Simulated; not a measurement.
## C₂H₇NOSi: molecular dynamics (part 1 of 3)

- system: C₂H₇NOSi, SMILES CN([SiH3])C=O
- method: RKS r2SCAN-d4/6-31G*

The geometry comes from this level: PBE0-D4/def2-TZVP. Figures and captions count atoms from 1; the log counts them from 0 in places.

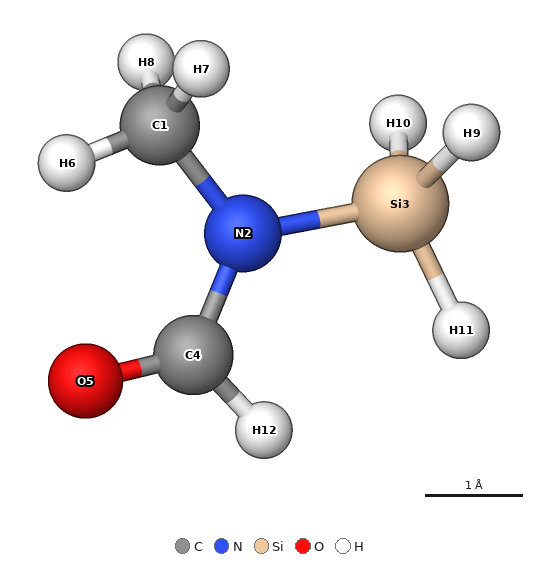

Figure 1. The starting structure (ball-and-stick view, seen at a tilt; atoms are numbered from 1 in the order of the input). Bond lengths as drawn: C–H 1.09 to 1.10 Å, C–N 1.37 to 1.46 Å, C–O 1.21 Å, H–Si 1.48 to 1.49 Å and N–Si 1.75 Å.

Input
```yaml
crystal:
  periodic: [false, false, false]
  atoms:
    - {symbol: C, position_ang: [-1.165547, 0.446992, 0.717805]}
    - {symbol: N, position_ang: [-0.069128, 0.111967, -0.179812]}
    - {symbol: Si, position_ang: [1.224584, -0.909885, 0.396990]}
    - {symbol: C, position_ang: [-0.102206, 0.619455, -1.449537]}
    - {symbol: O, position_ang: [-0.969058, 1.328741, -1.898452]}
    - {symbol: H, position_ang: [-1.868398, 1.081701, 0.179759]}
    - {symbol: H, position_ang: [-1.683007, -0.455986, 1.052426]}
    - {symbol: H, position_ang: [-0.798368, 0.984864, 1.595886]}
    - {symbol: H, position_ang: [0.672699, -2.220846, 0.823943]}
    - {symbol: H, position_ang: [1.882180, -0.272251, 1.565978]}
    - {symbol: H, position_ang: [2.181679, -1.077608, -0.721593]}
    - {symbol: H, position_ang: [0.771772, 0.307755, -2.049392]}
basis:
  gaussian: {orbitals: "6-31G*"}
hamiltonian: {xc: {name: r2SCAN}, dispersion: d4}
md: {timestep: 1 fs, n_steps: 50, ensemble: nvt_langevin, temperature: 500, initial_velocities: maxwell_boltzmann, friction: 0.01, seed: 798}
```

Launched with:
```bash
dft run in.yaml --threads 4 --pin off --events-out ev --progress --plain --max-ram 10444MiB
```

What the program printed
```
Functional definition: r2SCAN
  name "r2SCAN"
  cite "Furness, Kaplan, Ning, Perdew & Sun, J. Phys. Chem. Lett. 11, 8208 (2020) doi:10.1021/acs.jpclett.0c02405"
  cite "Furness, Kaplan, Ning, Perdew & Sun, J. Phys. Chem. Lett. 11, 9248 (2020) doi:10.1021/acs.jpclett.0c03077"
  parent r2scan
  parameter k0 = 0.174
  parameter k1 = 0.065
  parameter a1 = 4.9479
  exchange = r2scan_x(k0 = k0, k1 = k1, a1 = a1)
  correlation = r2scan_c
1163 factors; their error is unknown
mean field evaluation 1: about -13592.2787 eV, gradient 5.7e1 eV
mean field evaluation 2: about -13575.2699 eV, gradient 1.1e2 eV
mean field evaluation 4: about -13598.4015 eV, gradient 1.3e1 eV
mean field evaluation 8: about -13598.7223 eV, gradient 1.9e-1 eV
mean field evaluation 16: about -13598.6331 eV, gradient 1.3e-4 eV
mean field -13598.63314626 eV, -499.7405506405 hartree, gradient 8.2e-6 eV, S^2 0.000000; 0 other end points of the search recorded, 0 dependent functions left out
the calculation of the forces begins
reference -13598.63315489 eV, -499.7405509577 hartree; 24, 24 occupied and 69, 69 virtual orbitals, 1163 factors
md step     0: t =     0.00 fs  T =   458.3 K  F+E_penalty+E_count = -13598.69600563 eV  E_kin = 0.710930 eV  (28 SCF iters)
these checks for a lower state are left out or cut short: starts, cluster_reference, orbital_swaps, neighbouring_geometries, increment
1163 factors; their error is unknown
mean field -13598.50884777 eV, -499.7359827553 hartree, gradient 1.9e-5 eV, S^2 0.000000; 0 other end points of the search recorded, 0 dependent functions left out
the calculation of the forces begins
reference -13598.50885644 eV, -499.7359830738 hartree; 24, 24 occupied and 69, 69 virtual orbitals, 1163 factors
md step     1: t =     1.00 fs  T =   397.4 K  F+E_penalty+E_count = -13598.57161992 eV  E_kin = 0.616462 eV  (31 SCF iters, 3 dispersion substeps)
[... from here on the SCF iterations and repeated set-up lines of each step are left out, up to the last step ...]
md step     2: t =     2.00 fs  T =   259.9 K  F+E_penalty+E_count = -13598.34078853 eV  E_kin = 0.403064 eV  (31 SCF iters, 3 dispersion substeps)
md step     3: t =     3.00 fs  T =   222.6 K  F+E_penalty+E_count = -13598.25694543 eV  E_kin = 0.345311 eV  (31 SCF iters, 3 dispersion substeps)
md step     4: t =     4.00 fs  T =   293.3 K  F+E_penalty+E_count = -13598.33250824 eV  E_kin = 0.454887 eV  (33 SCF iters, 3 dispersion substeps)
md step     5: t =     5.00 fs  T =   390.4 K  F+E_penalty+E_count = -13598.41230856 eV  E_kin = 0.605522 eV  (32 SCF iters, 3 dispersion substeps)
md step     6: t =     6.00 fs  T =   390.8 K  F+E_penalty+E_count = -13598.38290858 eV  E_kin = 0.606181 eV  (32 SCF iters, 3 dispersion substeps)
md step     7: t =     7.00 fs  T =   321.7 K  F+E_penalty+E_count = -13598.24361907 eV  E_kin = 0.498924 eV  (32 SCF iters, 3 dispersion substeps)
md step     8: t =     8.00 fs  T =   283.9 K  F+E_penalty+E_count = -13598.14242312 eV  E_kin = 0.440400 eV  (32 SCF iters, 3 dispersion substeps)
md step     9: t =     9.00 fs  T =   331.0 K  F+E_penalty+E_count = -13598.22542619 eV  E_kin = 0.513381 eV  (33 SCF iters, 3 dispersion substeps)
md step    10: t =    10.00 fs  T =   475.7 K  F+E_penalty+E_count = -13598.40159242 eV  E_kin = 0.737908 eV  (32 SCF iters, 3 dispersion substeps)
md step    11: t =    11.00 fs  T =   493.9 K  F+E_penalty+E_count = -13598.47335136 eV  E_kin = 0.766083 eV  (32 SCF iters, 3 dispersion substeps)
md step    12: t =    12.00 fs  T =   476.2 K  F+E_penalty+E_count = -13598.38509284 eV  E_kin = 0.738597 eV  (32 SCF iters, 3 dispersion substeps)
md step    13: t =    13.00 fs  T =   357.4 K  F+E_penalty+E_count = -13598.21275421 eV  E_kin = 0.554325 eV  (31 SCF iters, 3 dispersion substeps)
md step    14: t =    14.00 fs  T =   302.7 K  F+E_penalty+E_count = -13598.11947401 eV  E_kin = 0.469475 eV  (31 SCF iters, 3 dispersion substeps)
md step    15: t =    15.00 fs  T =   355.3 K  F+E_penalty+E_count = -13598.17473971 eV  E_kin = 0.551131 eV  (32 SCF iters, 3 dispersion substeps)
md step    16: t =    16.00 fs  T =   384.9 K  F+E_penalty+E_count = -13598.23779305 eV  E_kin = 0.597037 eV  (33 SCF iters, 3 dispersion substeps)
md step    17: t =    17.00 fs  T =   372.6 K  F+E_penalty+E_count = -13598.15507586 eV  E_kin = 0.577924 eV  (50 SCF iters, 3 dispersion substeps)
md step    18: t =    18.00 fs  T =   237.8 K  F+E_penalty+E_count = -13597.96212247 eV  E_kin = 0.368918 eV  (33 SCF iters, 3 dispersion substeps)
md step    19: t =    19.00 fs  T =   198.9 K  F+E_penalty+E_count = -13597.89263106 eV  E_kin = 0.308458 eV  (33 SCF iters, 3 dispersion substeps)
md step    20: t =    20.00 fs  T =   287.0 K  F+E_penalty+E_count = -13598.03005041 eV  E_kin = 0.445196 eV  (33 SCF iters, 3 dispersion substeps)
md step    21: t =    21.00 fs  T =   379.5 K  F+E_penalty+E_count = -13598.19374009 eV  E_kin = 0.588664 eV  (32 SCF iters, 3 dispersion substeps)
md step    22: t =    22.00 fs  T =   390.3 K  F+E_penalty+E_count = -13598.24327200 eV  E_kin = 0.605341 eV  (32 SCF iters, 3 dispersion substeps)
md step    23: t =    23.00 fs  T =   362.7 K  F+E_penalty+E_count = -13598.19068530 eV  E_kin = 0.562632 eV  (32 SCF iters, 3 dispersion substeps)
md step    24: t =    24.00 fs  T =   302.4 K  F+E_penalty+E_count = -13598.09941281 eV  E_kin = 0.469057 eV  (32 SCF iters, 3 dispersion substeps)
md step    25: t =    25.00 fs  T =   272.9 K  F+E_penalty+E_count = -13598.06975775 eV  E_kin = 0.423352 eV  (32 SCF iters, 3 dispersion substeps)
md step    26: t =    26.00 fs  T =   339.7 K  F+E_penalty+E_count = -13598.16900417 eV  E_kin = 0.526940 eV  (32 SCF iters, 3 dispersion substeps)
md step    27: t =    27.00 fs  T =   443.3 K  F+E_penalty+E_count = -13598.30650624 eV  E_kin = 0.687605 eV  (30 SCF iters, 3 dispersion substeps)
md step    28: t =    28.00 fs  T =   457.6 K  F+E_penalty+E_count = -13598.30933052 eV  E_kin = 0.709855 eV  (31 SCF iters, 3 dispersion substeps)
md step    29: t =    29.00 fs  T =   362.9 K  F+E_penalty+E_count = -13598.17081793 eV  E_kin = 0.562899 eV  (32 SCF iters, 3 dispersion substeps)
md step    30: t =    30.00 fs  T =   325.6 K  F+E_penalty+E_count = -13598.11093481 eV  E_kin = 0.505048 eV  (32 SCF iters, 3 dispersion substeps)
md step    31: t =    31.00 fs  T =   384.1 K  F+E_penalty+E_count = -13598.19560477 eV  E_kin = 0.595793 eV  (32 SCF iters, 3 dispersion substeps)
md step    32: t =    32.00 fs  T =   419.2 K  F+E_penalty+E_count = -13598.26775809 eV  E_kin = 0.650271 eV  (32 SCF iters, 3 dispersion substeps)
md step    33: t =    33.00 fs  T =   379.3 K  F+E_penalty+E_count = -13598.24167248 eV  E_kin = 0.588317 eV  (31 SCF iters, 3 dispersion substeps)
md step    34: t =    34.00 fs  T =   293.8 K  F+E_penalty+E_count = -13598.16606133 eV  E_kin = 0.455795 eV  (32 SCF iters, 3 dispersion substeps)
md step    35: t =    35.00 fs  T =   283.1 K  F+E_penalty+E_count = -13598.14664462 eV  E_kin = 0.439080 eV  (31 SCF iters, 3 dispersion substeps)
md step    36: t =    36.00 fs  T =   315.8 K  F+E_penalty+E_count = -13598.21888476 eV  E_kin = 0.489893 eV  (32 SCF iters, 3 dispersion substeps)
md step    37: t =    37.00 fs  T =   389.3 K  F+E_penalty+E_count = -13598.33071656 eV  E_kin = 0.603923 eV  (33 SCF iters, 3 dispersion substeps)
md step    38: t =    38.00 fs  T =   449.4 K  F+E_penalty+E_count = -13598.36967212 eV  E_kin = 0.697019 eV  (32 SCF iters, 3 dispersion substeps)
md step    39: t =    39.00 fs  T =   393.8 K  F+E_penalty+E_count = -13598.27515384 eV  E_kin = 0.610885 eV  (32 SCF iters, 3 dispersion substeps)
md step    40: t =    40.00 fs  T =   366.2 K  F+E_penalty+E_count = -13598.15399517 eV  E_kin = 0.568058 eV  (32 SCF iters, 3 dispersion substeps)
md step    41: t =    41.00 fs  T =   412.3 K  F+E_penalty+E_count = -13598.17360699 eV  E_kin = 0.639515 eV  (32 SCF iters, 3 dispersion substeps)
md step    42: t =    42.00 fs  T =   484.3 K  F+E_penalty+E_count = -13598.31621806 eV  E_kin = 0.751223 eV  (32 SCF iters, 3 dispersion substeps)
md step    43: t =    43.00 fs  T =   552.1 K  F+E_penalty+E_count = -13598.41169945 eV  E_kin = 0.856326 eV  (32 SCF iters, 3 dispersion substeps)
md step    44: t =    44.00 fs  T =   519.3 K  F+E_penalty+E_count = -13598.36461019 eV  E_kin = 0.805503 eV  (32 SCF iters, 3 dispersion substeps)
md step    45: t =    45.00 fs  T =   448.2 K  F+E_penalty+E_count = -13598.23114232 eV  E_kin = 0.695271 eV  (33 SCF iters, 3 dispersion substeps)
md step    46: t =    46.00 fs  T =   379.1 K  F+E_penalty+E_count = -13598.11506136 eV  E_kin = 0.588016 eV  (33 SCF iters, 3 dispersion substeps)
md step    47: t =    47.00 fs  T =   375.7 K  F+E_penalty+E_count = -13598.09992526 eV  E_kin = 0.582781 eV  (32 SCF iters, 3 dispersion substeps)
md step    48: t =    48.00 fs  T =   422.6 K  F+E_penalty+E_count = -13598.18123425 eV  E_kin = 0.655514 eV  (32 SCF iters, 3 dispersion substeps)
md step    49: t =    49.00 fs  T =   424.0 K  F+E_penalty+E_count = -13598.24785458 eV  E_kin = 0.657636 eV  (30 SCF iters, 3 dispersion substeps)
these checks for a lower state are left out or cut short: starts, cluster_reference, orbital_swaps, neighbouring_geometries, increment
1163 factors; their error is unknown
mean field -13598.14562892 eV, -499.7226347085 hartree, gradient 2.3e-5 eV, S^2 0.000000; 0 other end points of the search recorded, 0 dependent functions left out
the calculation of the forces begins
reference -13598.14563771 eV, -499.7226350317 hartree; 24, 24 occupied and 69, 69 virtual orbitals, 1163 factors
1163 factors; their error is unknown
mean field evaluation 416: about -13598.2365 eV, gradient 3.4e-1 eV
mean field -13598.14562892 eV, -499.7226347085 hartree, gradient 3.5e-5 eV, S^2 0.000000; 1 other end points of the search recorded, 0 dependent functions left out
the calculation of the forces begins
reference -13598.14563771 eV, -499.7226350317 hartree; 24, 24 occupied and 69, 69 virtual orbitals, 1163 factors
md step    50: t =    50.00 fs  T =   399.6 K  F+E_penalty+E_count = -13598.20839490 eV  E_kin = 0.619820 eV  (30 SCF iters, 3 dispersion substeps)
```

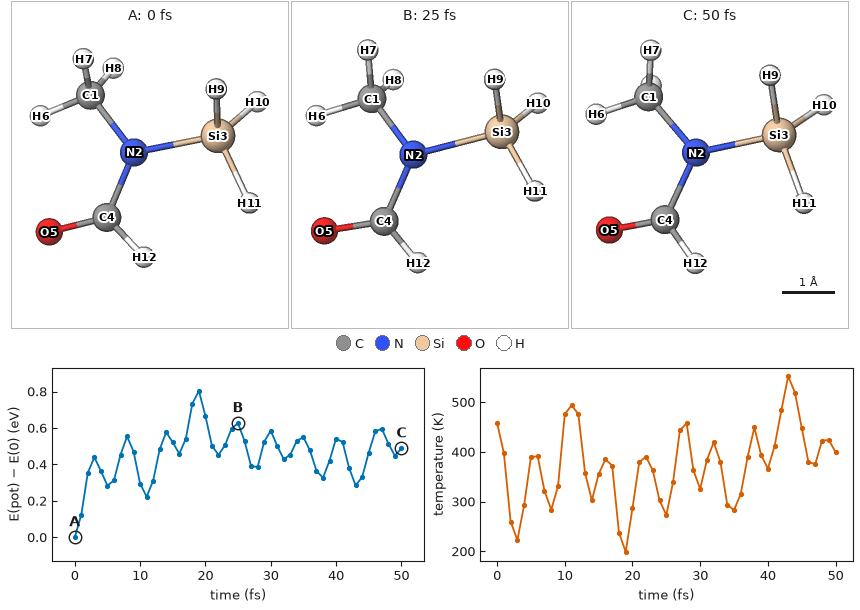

Figure 2. Frames of the molecular dynamics (ball-and-stick, seen at a tilt) above the curves, on which the letters mark them. The trajectory kept here has 51 frames over 50 fs. The temperature starts at 458 K, ranges from 199 to 552 K and averages 396 K over the second half. The potential energy ends 0.488 eV above its first value. After an unweighted best fit of the last frame on the first, the root-mean-square displacement is 0.26 Å, and H6 has moved furthest (0.50 Å).

```
Total energy: -13598.20840369 eV, -499.7249416390 hartree
Atom 0 at    -1.167504     0.451788     0.710237 Å, force    -0.603476     0.399880    -1.728098 eV/Å
Atom 1 at    -0.026225     0.084330    -0.118415 Å, force    -0.169358    -0.407520    -1.721350 eV/Å
Atom 2 at     1.120318    -1.112861     0.427284 Å, force     0.329107     0.136029     0.592579 eV/Å
Atom 3 at    -0.071608     0.608715    -1.451048 Å, force     1.169177    -0.933403     1.766135 eV/Å
Atom 4 at    -0.826419     1.478492    -1.760855 Å, force    -1.520540     1.332091    -0.791180 eV/Å
Atom 5 at    -1.993641     0.743401     0.061231 Å, force     0.067714     0.271467    -0.360046 eV/Å
Atom 6 at    -1.621456    -0.275411     1.330562 Å, force     0.315185    -1.572621     0.832966 eV/Å
Atom 7 at    -0.938630     1.293208     1.282502 Å, force     0.444365     1.641061     1.275477 eV/Å
Atom 8 at     0.273156    -2.173611     1.075932 Å, force     0.381658    -0.110100    -0.287351 eV/Å
Atom 9 at     1.975604    -0.538598     1.605528 Å, force    -0.347077    -0.450823    -1.059631 eV/Å
Atom 10 at     1.889488    -1.520495    -0.840552 Å, force    -0.262170     0.117283     0.910913 eV/Å
Atom 11 at     0.665163     0.231681    -2.190746 Å, force     0.195415    -0.423343     0.569585 eV/Å
Dipole moment:     0.192608    -0.398960     0.282584 e Å
```

Trajectory as extended XYZ (Å, eV, eV/Å), 38 of the 51 frames kept, from step=0 to step=50
```
12
Properties=species:S:1:pos:R:3:forces:R:3 step=0 time_fs=0.0 energy=-13598.69601 temperature=458.3
C    -1.1655    0.4470    0.7178   -0.1788   0.0502   0.1576
N    -0.0691    0.1120   -0.1798    0.0959  -0.1408   0.2090
Si    1.2246   -0.9099    0.3970    0.1676  -0.1618   0.1531
C    -0.1022    0.6195   -1.4495    0.5450  -0.2779  -0.1562
O    -0.9691    1.3287   -1.8985   -0.7905   0.6399  -0.3912
H    -1.8684    1.0817    0.1798   -0.0581   0.0740  -0.1008
H    -1.6830   -0.4560    1.0524   -0.0600  -0.1250   0.0353
H    -0.7984    0.9849    1.5959    0.0606   0.0707   0.1092
H     0.6727   -2.2208    0.8239    0.0075  -0.0613   0.0232
H     1.8822   -0.2723    1.5660    0.0461   0.0011   0.0474
H     2.1817   -1.0776   -0.7216    0.0283  -0.0091  -0.0221
H     0.7718    0.3078   -2.0494    0.1365  -0.0598  -0.0644
12
Properties=species:S:1:pos:R:3:forces:R:3 step=1 time_fs=1.0 energy=-13598.57162 temperature=397.4
C    -1.1652    0.4509    0.7165   -0.0813   0.5484   0.9262
N    -0.0653    0.1059   -0.1879   -0.2098   0.0080   0.6955
Si    1.2239   -0.9123    0.4005    0.4702  -0.5093   0.1408
C    -0.0990    0.6237   -1.4485   -1.1458   0.4109   0.5309
O    -0.9701    1.3309   -1.9009   -0.8725   0.6622  -0.2016
H    -1.8906    1.0792    0.1734    0.3579  -0.0884   0.0959
H    -1.6917   -0.4584    1.0436    0.1307   0.0667   0.0544
H    -0.7916    1.0116    1.6400   -0.3828  -0.6448  -1.1107
H     0.6621   -2.2419    0.8552    0.1892   0.3728  -0.1628
H     1.9030   -0.2702    1.5726   -0.0997  -0.0841  -0.1482
H     2.2025   -1.0787   -0.7358   -0.3051   0.0043   0.3241
H     0.7138    0.3460   -2.0441    1.9491  -0.7466  -1.1446
12
Properties=species:S:1:pos:R:3:forces:R:3 step=3 time_fs=3.0 energy=-13598.25694 temperature=222.6
C    -1.1638    0.4590    0.7157   -0.2597   0.4538   1.3813
N    -0.0585    0.0938   -0.2045   -0.6493   0.2190   1.6069
Si    1.2248   -0.9181    0.4079    0.8406  -0.8140   0.2546
C    -0.0939    0.6357   -1.4416   -2.2163   1.0080   0.0979
O    -0.9746    1.3361   -1.9069   -0.7661   0.5112   0.2847
H    -1.9250    1.0621    0.1713    0.8046  -0.0639   0.1892
H    -1.7127   -0.4610    1.0244    0.5147   0.3827   0.1047
H    -0.7926    1.0424    1.6885   -0.6392  -1.2034  -2.0932
H     0.6494   -2.2687    0.9084    0.3826   0.8720  -0.4158
H     1.9477   -0.2730    1.5831   -0.3668  -0.1965  -0.4417
H     2.2258   -1.0764   -0.7453   -0.6061  -0.0337   0.6198
H     0.6747    0.3993   -2.0716    2.9609  -1.1351  -1.5886
```

The run behind this (12 atoms in its input) took 74 s of wall time on 4 threads of Arm Neoverse V2. The host was shared, so the time is rough. The program was a development build.
